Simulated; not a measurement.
# NbInO4 (P2/c): the host for defect calculations

Aim: the runs on the perfect crystal NbInO4 (P2/c) that a defect calculation needs first.

Main program and level: unnamed code; plane-wave PAW DFT, PBEsol; single point of the host's primitive cell on a dense mesh; PAW set soft_1, in the first sound run; inputs show where later runs differ.

### 1. Set-up

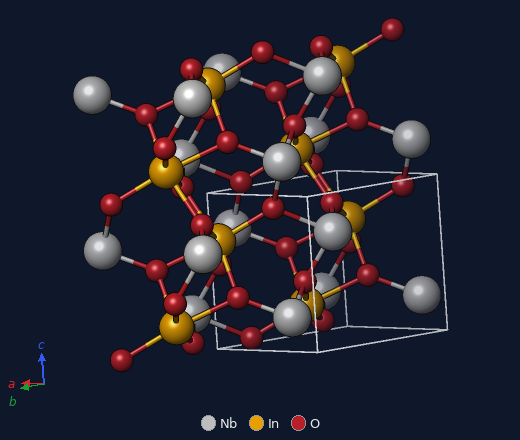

Start, viewed from a free direction; niobium light grey, indium orange, oxygen red. 1×2×2 cells are drawn. Some periodic images of atoms are drawn too.

### 2. Primitive cell on a dense mesh

A dense mesh gives the host's converged energy, against which the supercell's sampling is tested.

The input, dense/input.yaml:

```yaml
crystal:
  lattice:
    - [4.8496088801, 0.0, -0.0058296174]
    - [0.0, 5.7962844122, 0.0]
    - [-0.083586425, 0.0, 5.1426104339]
  atoms:
    - { symbol: Nb, position: [0.0, 0.8233100874, 0.75] }
    - { symbol: Nb, position: [0.0, 0.1766899126, 0.25] }
    - { symbol: In, position: [0.5, 0.3193637696, 0.75] }
    - { symbol: In, position: [0.5, 0.6806362304, 0.25] }
    - { symbol: O, position: [0.2595507544, 0.3807386843, 0.4008328456] }
    - { symbol: O, position: [0.7404492456, 0.3807386843, 0.0991671544] }
    - { symbol: O, position: [0.7404492456, 0.6192613157, 0.5991671544] }
    - { symbol: O, position: [0.2595507544, 0.6192613157, 0.9008328456] }
    - { symbol: O, position: [0.2143905859, 0.8980617371, 0.4376392014] }
    - { symbol: O, position: [0.7856094141, 0.8980617371, 0.0623607986] }
    - { symbol: O, position: [0.7856094141, 0.1019382629, 0.5623607986] }
    - { symbol: O, position: [0.2143905859, 0.1019382629, 0.9376392014] }
basis:
  ecutwfc: 420
  xc_grid: 2
hamiltonian:
  xc: pbesol
  pseudopotentials: { kind: paw, paw: { folder: soft_1 }, xc_functional: pbe }
kpoints:
  mp_grid: { grid: [6, 5, 6] }
scf:
  occupations: { method: fermi_dirac, width: 0.01 }
  max_iter: 80
```

Launch:

```console
$ dft run input.yaml --threads 4 --pin off --max-ram 15073MiB --backend cpu --events-out ev --progress --plain --runs-dir out
```

Numbers of over 12 decimals in the logs are rounded to 6 here.

What it wrote:

```text
Engine: dft, aarch64-unknown-linux-gnu
Pseudopotentials: kind: paw
Pseudopotential: Nb, paw, valence charge 13, recommended cutoff 420 eV (normal), soft_1/Nb.paw
Pseudopotential: In, paw, valence charge 13, recommended cutoff 420 eV (normal), soft_1/In.paw
Pseudopotential: O, paw, valence charge 6, recommended cutoff 420 eV (normal), soft_1/O.paw
Functional definition: PBEsol
  exchange = pbesol_x
  correlation = pbesol_c
Crystal: 12 atoms, lattice volume = 144.554 Å³
Basis set: ecut = 420 eV, 2833 PW (Γ), exchange–correlation on 72×80×72 points (8 copies of the dense FFT grid, shifted against one another)
Bands: 62, of which v1, the nominal top of the filled ones, is band 50 counted from 1 (49 counted from 0)
Symmetry: 4 space group operations
Space group: P2/c (ITA 13), of the structure as read, at distance tolerance 5.2e-5 Å
k-points: 60 of 180
Non-local potential: Nb, projectors of the file, l = 0: 3, l = 1: 2, l = 2: 2, l = 3: 1
Non-local potential: In, projectors of the file, l = 0: 2, l = 1: 2, l = 2: 2, l = 3: 1
Non-local potential: O, projectors of the file, l = 0: 2, l = 1: 2, l = 2: 1
PAW form: soft (Blöchl's): semilocal exchange-correlation on the pseudo side does not see the compensation charge
PAW frozen core: Nb, regenerated for the run's functional, and the local potential with it (the file was generated under x = pbe(κ = 0.804, μ = 0.219515), c = pbe(β = 0.066725))
PAW frozen core: In, regenerated for the run's functional, and the local potential with it (the file was generated under x = pbe(κ = 0.804, μ = 0.219515), c = pbe(β = 0.066725))
PAW frozen core: O, regenerated for the run's functional, and the local potential with it (the file was generated under x = pbe(κ = 0.804, μ = 0.219515), c = pbe(β = 0.066725))
PAW one-centre angular grid: Nb, 590 points (default); XC on 64 Gauss nodes
PAW one-centre angular grid: In, 590 points (default); XC on 64 Gauss nodes
PAW one-centre angular grid: O, 110 points (default); XC on 64 Gauss nodes
Initial density: superposition of atomic densities (chi_scale 0.1, normalization cell, long waves kept (reshape's long-wave potential 0.01 eV rms))
Initial wavefunctions: pseudopotential atomic-orbital guess
Functional: x = pbesol(κ = 0.804, μ = 0.123457), c = pbesol(β = 0.046)
SCF iter   1: F=—  HF=-24537.814354 eV  |F-HF|=—  |Δ(HF+E_count)|=         —  Δρ=8.18e-2  dr2=9.29e0  ethr=3.10e-3  ⟨swp⟩=6.0  Hψ=13891  notcnv=0  defer=13
preconditioner: auto → Resta (q_TF=auto, 2.566 Å⁻¹)  ε∞=4.3  [insulator: Δε(μ)=4.102 eV  Ē_g=16.764 eV  σ=0.010 eV  W_gap=1.00  n_scr=38 (ndim 8)  ℏωp=30.3 eV  f_vac=0.000  D(μ)=0.00/eV (n_scr^D=0)  ε∞_Penn≈4.3]
SCF iter   2: F=—  HF=-24536.276310 eV  |F-HF|=—  |Δ(HF+E_count)|=    1.54e0  Δρ=4.08e-2  dr2=2.19e0  ethr=3.10e-3  ⟨swp⟩=2.0  Hψ=6798  notcnv=0  defer=277
SCF iter   3: F=—  HF=-24535.845807 eV  |F-HF|=—  |Δ(HF+E_count)|=   4.31e-1  Δρ=6.05e-3  dr2=3.65e-2  ethr=2.19e-3  ⟨swp⟩=2.1  Hψ=5294  notcnv=0  defer=277
SCF iter   4: F=—  HF=-24535.851891 eV  |F-HF|=—  |Δ(HF+E_count)|=   6.08e-3  Δρ=1.28e-3  dr2=2.28e-3  ethr=3.65e-5  ⟨swp⟩=2.7  Hψ=6705  notcnv=0  defer=97
automatic band count: iteration 4 solves 59 bands in place of 62: the levels show a gap, and the empty bands left out lie too high to hold charge; the band table lists the bands solved (type scf.n_extra_bands for more)
SCF iter   5: F=—  HF=-24535.853555 eV  |F-HF|=—  |Δ(HF+E_count)|=   1.66e-3  Δρ=2.74e-4  dr2=1.38e-4  ethr=2.28e-6  ⟨swp⟩=2.0  Hψ=5317  notcnv=0  defer=97
SCF iter   6: F=—  HF=-24535.853673 eV  |F-HF|=—  |Δ(HF+E_count)|=   1.18e-4  Δρ=9.44e-5  dr2=1.48e-5  ethr=1.38e-7  ⟨swp⟩=2.0  Hψ=5591  notcnv=0  defer=97
SCF iter   7: F=—  HF=-24535.853682 eV  |F-HF|=—  |Δ(HF+E_count)|=   8.59e-6  Δρ=3.08e-5  dr2=1.52e-6  ethr=1.48e-8  ⟨swp⟩=2.0  Hψ=5927  notcnv=0  defer=97
SCF iter   8: F=-24535.853682 eV  HF=-24535.853682 eV  |F-HF|=7.45e-9  |Δ(HF+E_count)|=   7.34e-7  Δρ=6.88e-6  dr2=7.22e-8  ethr=1.45e-10  ⟨swp⟩=1.7  Hψ=9710  notcnv=0
SCF 1 converged in 8 iterations: F = -24535.853682 eV  dr2 = 7.22e-8
  greatest PAW one-centre occupation: 0.998 electrons in one spin orbital (limit 2), on the Nb atom at site 1 (counted from 0), in its partial waves of l = 0
SCF converged after 8 iterations
Free energy (F): -24535.853682 eV
Harris-Foulkes:  -24535.853682 eV  (|F-HF|=7.45e-9)
Internal energy: -24535.853682 eV  (E = F + TS)
E sigma→0 (E₀):  -24535.853682 eV
Fermi energy:    10.383966 eV
--- Per-component energies (eV) ---
  E_band       = -320.560936
  E_kinetic    = 2532.039209
  E_local      = -6258.439208  (includes V_loc(G=0)·N_el)
  E_nonlocal   = 1265.328671
  E_hartree    = 2293.787199
  E_xc         = -1173.811988
  E_vxc        = -1300.181448  (∫ρ·V_xc dr)
  E_paw        = -15590.452414  (= ΣΔE_a)
  E_vpaw       = -1146.887933  (= ΣTr[D̂ρ^β])
  E_aug_tail   = 0.006270  (compensation charges beyond the density's cutoff)
  E_ewald      = -7605.442950
  E_core_change = 1.131529  (= ΣΔE_core)
  E_smearing   = -0.000000  (= −TS)
  E_closure    = -0.000000  (closes the sum)
  Σ components = -24535.853682   (vs F -24535.853682, Δ=0.00e0)
```

Run time: 7.8 s. Hardware: 4 threads of Arm Neoverse V1, shared host; peak memory 0.74 GiB.

### 3. Self-consistent run

This step: plane-wave PAW DFT, PBEsol; single point of the defect-free supercell, a test of its k-points; PAW set soft_1.

System of this step: NbInO4 (P2/c). The structure is monoclinic, space group P2/c (No. 13). The conventional cell has a = 4.850 Å, b = 5.796 Å, c = 5.143 Å, α = 90.00°, β = 91.00°, γ = 90.00°. Nb has 6 O at 1.88 to 2.14 Å nearest. Nearest to In lie 6 O at 2.12 to 2.24 Å. O has 1 Nb at 1.88 Å and 2 In at 2.15 to 2.24 Å nearest. Nearest to O lie 2 Nb at 1.98 to 2.14 Å and 1 In at 2.12 Å. Farther neighbours and most contacts between anions are not listed.

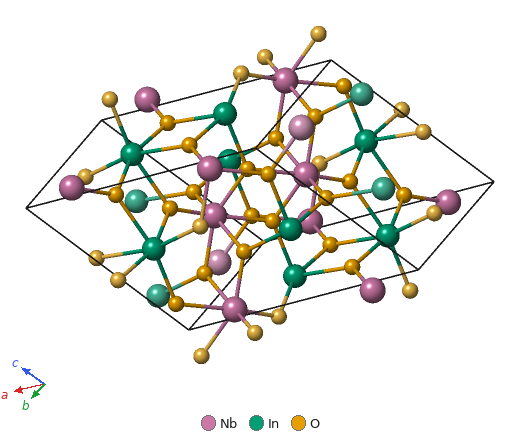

The cell of this step (niobium pink, indium teal, oxygen orange). Some periodic images of atoms are drawn too.

The input, pristine.sampling/input.yaml:

```yaml
crystal:
  lattice:
    - [-0.083586425, 5.7962844122, 5.1426104339]
    - [4.7660224551, 0.0, 5.1367808164]
    - [4.8496088801, 5.7962844122, -0.0058296174]
  atoms:
    - { symbol: Nb, position: [0.2866550437, 0.4633449563, 0.5366550437] }
    - { symbol: Nb, position: [0.7866550437, 0.9633449563, 0.0366550437] }
    - { symbol: Nb, position: [0.2133449563, 0.0366550437, 0.9633449563] }
    - { symbol: Nb, position: [0.7133449563, 0.5366550437, 0.4633449563] }
    - { symbol: In, position: [0.2846818848, 0.4653181152, 0.0346818848] }
    - { symbol: In, position: [0.7846818848, 0.9653181152, 0.5346818848] }
    - { symbol: In, position: [0.2153181152, 0.0346818848, 0.4653181152] }
    - { symbol: In, position: [0.7153181152, 0.5346818848, 0.9653181152] }
    - { symbol: O, position: [0.2610103878, 0.1398224579, 0.1197282965] }
    - { symbol: O, position: [0.7610103878, 0.6398224579, 0.6197282965] }
    - { symbol: O, position: [0.3697282965, 0.7294388578, 0.0110103878] }
    - { symbol: O, position: [0.8697282965, 0.2294388578, 0.5110103878] }
    - { symbol: O, position: [0.2389896122, 0.3601775421, 0.3802717035] }
    - { symbol: O, position: [0.7389896122, 0.8601775421, 0.8802717035] }
    - { symbol: O, position: [0.1302717035, 0.7705611422, 0.4889896122] }
    - { symbol: O, position: [0.6302717035, 0.2705611422, 0.9889896122] }
    - { symbol: O, position: [0.0606551763, 0.3769840251, 0.8374065607] }
    - { symbol: O, position: [0.5606551763, 0.8769840251, 0.3374065607] }
    - { symbol: O, position: [0.0874065607, 0.9749542378, 0.8106551763] }
    - { symbol: O, position: [0.5874065607, 0.4749542378, 0.3106551763] }
    - { symbol: O, position: [0.4393448237, 0.1230159749, 0.6625934393] }
    - { symbol: O, position: [0.9393448237, 0.6230159749, 0.1625934393] }
    - { symbol: O, position: [0.4125934393, 0.5250457622, 0.6893448237] }
    - { symbol: O, position: [0.9125934393, 0.0250457622, 0.1893448237] }
basis:
  ecutwfc: 420
  xc_grid: 2
hamiltonian:
  xc: pbesol
  pseudopotentials: { kind: paw, paw: { folder: soft_1 }, xc_functional: pbe }
kpoints:
  mp_grid: { grid: [1, 1, 1], shift: [0.25, 0.25, 0.25] }
scf:
  occupations: { method: fermi_dirac, width: 0.01 }
  max_iter: 80
```

What it wrote:

```text
[...]
Crystal: 24 atoms, lattice volume = 289.109 Å³
Basis set: ecut = 420 eV, 5665 PW (Γ), exchange–correlation on 108×96×108 points (8 copies of the dense FFT grid, shifted against one another)
Bands: 124, of which v1, the nominal top of the filled ones, is band 100 counted from 1 (99 counted from 0)
Symmetry: 4 space group operations
k-points: 1
[...]
SCF iter   1: F=—  HF=-49075.493217 eV  |F-HF|=—  |Δ(HF+E_count)|=         —  Δρ=8.18e-2  dr2=1.84e1  ethr=3.10e-3  ⟨swp⟩=6.0  Hψ=435  notcnv=0  defer=2
[...]
SCF iter   9: F=-49071.622013 eV  HF=-49071.622013 eV  |F-HF|=2.17e-9  |Δ(HF+E_count)|=   1.59e-8  Δρ=1.51e-6  dr2=7.99e-9  ethr=1.45e-10  ⟨swp⟩=2.0  Hψ=212  notcnv=0
SCF 1 converged in 9 iterations: F = -49071.622013 eV  dr2 = 7.99e-9
[...]
SCF converged after 9 iterations
Free energy (F): -49071.622013 eV
[...]
Internal energy: -49071.622013 eV  (E = F + TS)
E sigma→0 (E₀):  -49071.622013 eV
Fermi energy:    10.531515 eV
[...]
```

Wall time 1.3 s (4 threads); peak memory 0.54 GiB.

This step gave:

- energy over dense mesh: 0.003556 eV/atom

(Part 1 of 3 ends here.)

[Logs are printed without paths, hosts, clocks, repeated set-up lines and the standing remarks that a program may print on its own settings, such as how far it seeks lower states.]

[Hosts, paths, dates, database ids (printed as entryN), source tags and the programs' standing remarks are cut or masked in the printed files.]

[Runs of the host that timed out are not shown.]

[For some hosts the program warned that the k-mesh of the response run may be too coarse for force constants and the static dielectric constant; such warnings are not always shown.]
